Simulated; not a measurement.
Run report: C2H4Si2, single-point calculation

C2H4Si2, computed with RKS B3LYP-D4/def2-TZVPP.

The geometry comes from this level: PBE0-D4/def2-TZVP.

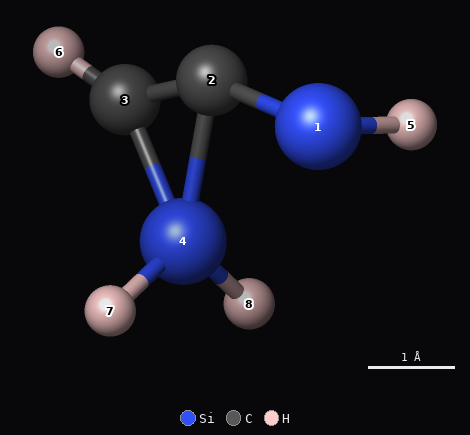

**Figure 1.** The input geometry (ball-and-stick view, seen at a tilt; atoms are numbered from 1 in the order of the input).

**Input file**
```yaml
crystal:
  periodic: [false, false, false]
  atoms:
    - {symbol: Si, position_ang: [-0.920595, 1.498641, -0.914261]}
    - {symbol: C, position_ang: [0.367038, 0.950551, 0.230923]}
    - {symbol: C, position_ang: [1.171451, 0.044543, 0.712369]}
    - {symbol: Si, position_ang: [-0.063823, -0.857959, -0.320556]}
    - {symbol: H, position_ang: [-1.975062, 1.440661, 0.182554]}
    - {symbol: H, position_ang: [2.071694, -0.009092, 1.303840]}
    - {symbol: H, position_ang: [0.461125, -1.438912, -1.571201]}
    - {symbol: H, position_ang: [-1.111828, -1.628433, 0.376335]}
basis:
  gaussian: {orbitals: def2-TZVPP}
hamiltonian: {xc: {name: B3LYP}, dispersion: d4}
```

Run as:
```bash
dft run in.yaml --threads 2 --pin off --events-out ev --progress --plain --max-ram 4352MiB
```

**Log**
```
Functional definition: B3LYP
  name "B3LYP"
  cite "Stephens, Devlin, Chabalowski & Frisch, J. Phys. Chem. 98, 11623 (1994) doi:10.1021/j100096a001"
  cite "Becke, Phys. Rev. A 38, 3098 (1988) doi:10.1103/PhysRevA.38.3098"
  cite "Lee, Yang & Parr, Phys. Rev. B 37, 785 (1988) doi:10.1103/PhysRevB.37.785"
  cite "Vosko, Wilk & Nusair, Can. J. Phys. 58, 1200 (1980) doi:10.1139/p80-159"
  parameter a0 = 0.2
  parameter ax = 0.72
  parameter ac = 0.81
  exchange = (1 - a0 - ax)*slater_x + ax*b88_x + a0*exact_x
  correlation = (1 - ac)*vwn_rpa_c + ac*lyp_c
1178 factors; their error is unknown
mean field evaluation 1: about -17880.7463 eV, gradient 7.1e1 eV
mean field evaluation 2: about -17799.3128 eV, gradient 1.6e2 eV
mean field evaluation 4: about -17893.0607 eV, gradient 1.2e1 eV
mean field evaluation 8: about -17893.5824 eV, gradient 9.1e-2 eV
mean field evaluation 16: about -17893.6026 eV, gradient 5.4e-5 eV
mean field -17893.60263873 eV, -657.5777682540 hartree, gradient 5.4e-5 eV, S^2 0.000000; 0 other end points of the search recorded, 0 dependent functions left out
reference -17893.60289853 eV, -657.5777778012 hartree; 22, 22 occupied and 180, 180 virtual orbitals, 1178 factors
Total energy: -17893.96382221 eV, -657.5910415018 hartree
```

**Key numbers**

```json
{"quantity": "outcome", "value": "converged"}
{"quantity": "total energy", "value": "−17893.9638 eV"}
{"quantity": "mean-field energy", "value": "−17893.6029 eV"}
{"quantity": "dispersion energy", "value": "−0.3609 eV"}
{"quantity": "SCF solution under orbital rotations", "value": "stable"}
{"quantity": "hardware", "value": "2 threads of Arm Neoverse N1, 23 GiB of memory available, shared host"}
{"quantity": "wall time", "value": "4.9 s (CPU time 9.5 s)"}
{"quantity": "peak memory", "value": "0.34 GiB"}
```
